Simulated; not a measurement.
**A Fermi-surface study of a Ta2Se monolayer (space group of the slab cell P4/nmm)**

Input

```yaml
crystal:
  lattice:
    - [3.375, 0.0, 0.0]
    - [0.0, 3.375, 0.0]
    - [0.0, 0.0, 20.206856]
  atoms:
    - { symbol: Ta, position: [0.5, 0.0, 0.38093693] }
    - { symbol: Ta, position: [0.0, 0.5, 0.61906307] }
    - { symbol: Ta, position: [0.5, 0.0, 0.53775764] }
    - { symbol: Ta, position: [0.0, 0.5, 0.46224236] }
    - { symbol: Se, position: [0.5, 0.0, 0.678327] }
    - { symbol: Se, position: [0.0, 0.5, 0.321673] }
basis:
  ecutwfc: 420
kpoints:
  mp_grid: { grid: [20, 20, 1] }
hamiltonian:
  xc: pbe
scf:
  occupations: { method: gaussian, width: 0.05 }
output:
  forces: true
  eigenvalues: true
  eigenstates:
    nscf_kmesh: { grid: [60, 60, 1] }
    top_band: c6
    de_dk: true
    localisation: true
checkpoint:
  write: ck
  compress: false
  write_wavefunctions: false
  write_every: 100000
```

Command:

```sh
dft run input.yaml --threads 2 --pin off --max-ram 5120MiB --backend cpu --events-out ev --progress --plain --runs-dir out
```

All numbers here come from DFT PBE, scalar-relativistic, plane waves, PAW; levels and slopes on a dense k mesh at the converged density. No spin polarisation. The levels come from a k mesh of 60×60×1 points. The geometry was not relaxed (largest force 0.4 eV/Å).

## 1. The sheets

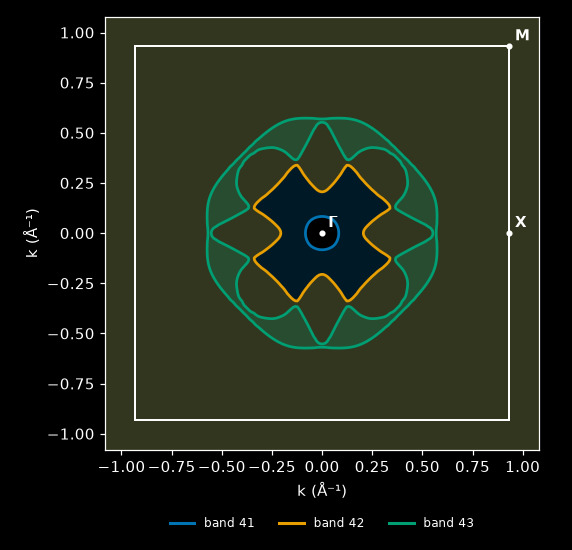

The figure shows the computed Fermi surface of this layer. Contours mark where each band crosses the level; filled states are shaded.

**Describe the Fermi surface sheet by sheet.**

Three bands cross the Fermi level.

Band 41: one hole closed contour centred at Γ (0.65 % of the zone).
Band 42: one hole closed contour centred at Γ (8.5 % of the zone).
Band 43: one electron closed contour in a ring or shell around Γ (9.2 % of the zone) and the empty part inside that ring or shell, no pocket of its own (21 % of the zone).
The shape of the surface of band 43 changes its kind within 0.04 eV of this level, so small parts may appear, vanish, join or separate.

## 2. Shifting the Fermi level

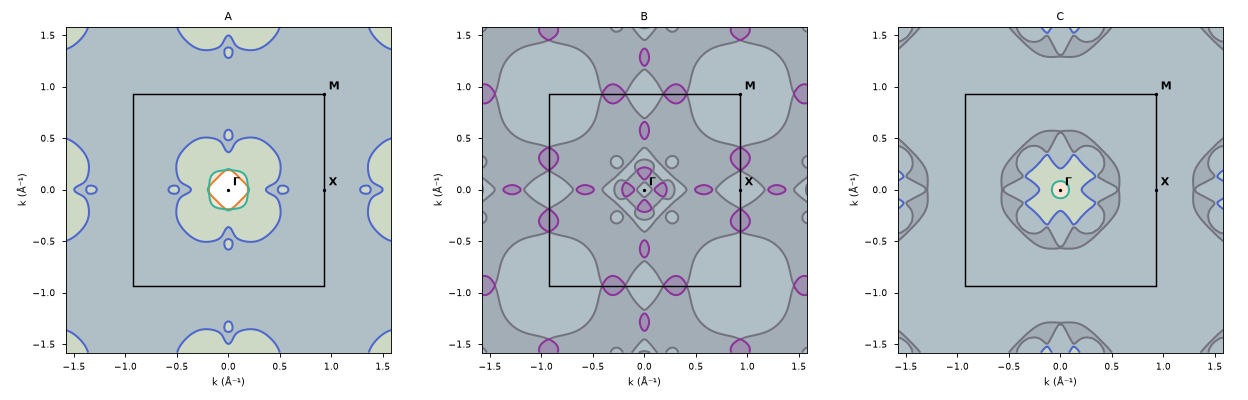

Constant-energy contours of this layer at the Fermi level, 0.25 eV below it and 0.25 eV above it, in shuffled order (rigid bands, one colour a band; states under the level are shaded).

**Order the panels by energy.**

A lies 0.25 eV below, C is the Fermi surface and B lies 0.25 eV above: electron regions grow and hole regions shrink with energy.

**What does the calculation give for the electrons per cell that each shift takes, and for the density of states?**

Lowering the level removes 0.65 electrons per primitive cell and raising it adds 1.4. The density of states goes from 2.0 through 4.5 to 4.5 states/eV. Between the Fermi level and the upper panel lies a peak (mean 5.6 states/eV).

## 3. Cuts and bands

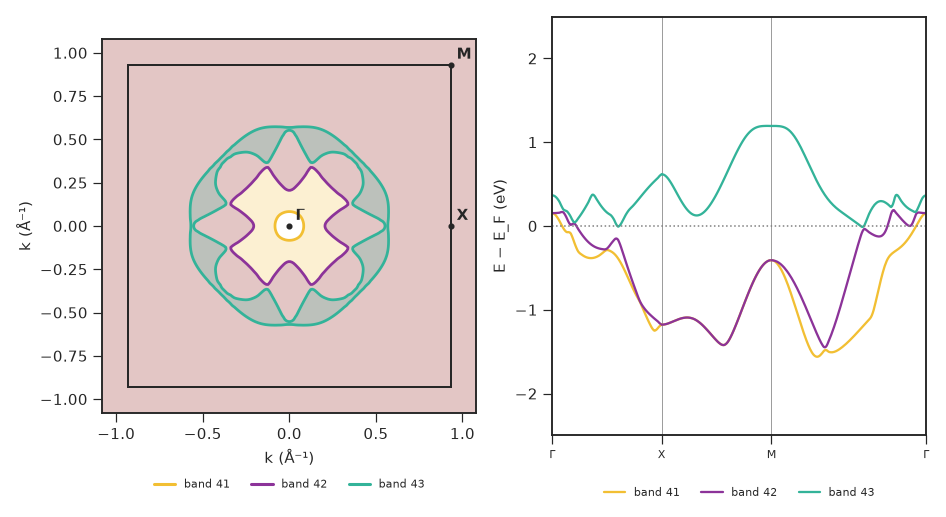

This layer: cut through the Fermi surface in the plane of the sheet, filled states shaded, and the bands that cross the Fermi level.

**Give each band's level at the labelled points, in eV from the Fermi level.**

| band | Γ | M | X |
| --- | --- | --- | --- |
| band 41 | +0.15 | −0.41 | −1.18 |
| band 42 | +0.15 | −0.41 | −1.18 |
| band 43 | +0.36 | +1.19 | +0.62 |

Negative values are filled states.

Spin-orbit coupling is left out; with Ta and Se it can split, shift or remove sheets. Necks and pockets thinner than about two mesh steps aren't resolved, so separate pockets may in truth be joined.

Time for the whole run: 2.3 min on 2 threads of Intel(R) Xeon(R) Platinum 8259CL CPU @ 2.50GHz (Skylake/Cascade Lake) (shared host), peak memory 2.4 GiB.
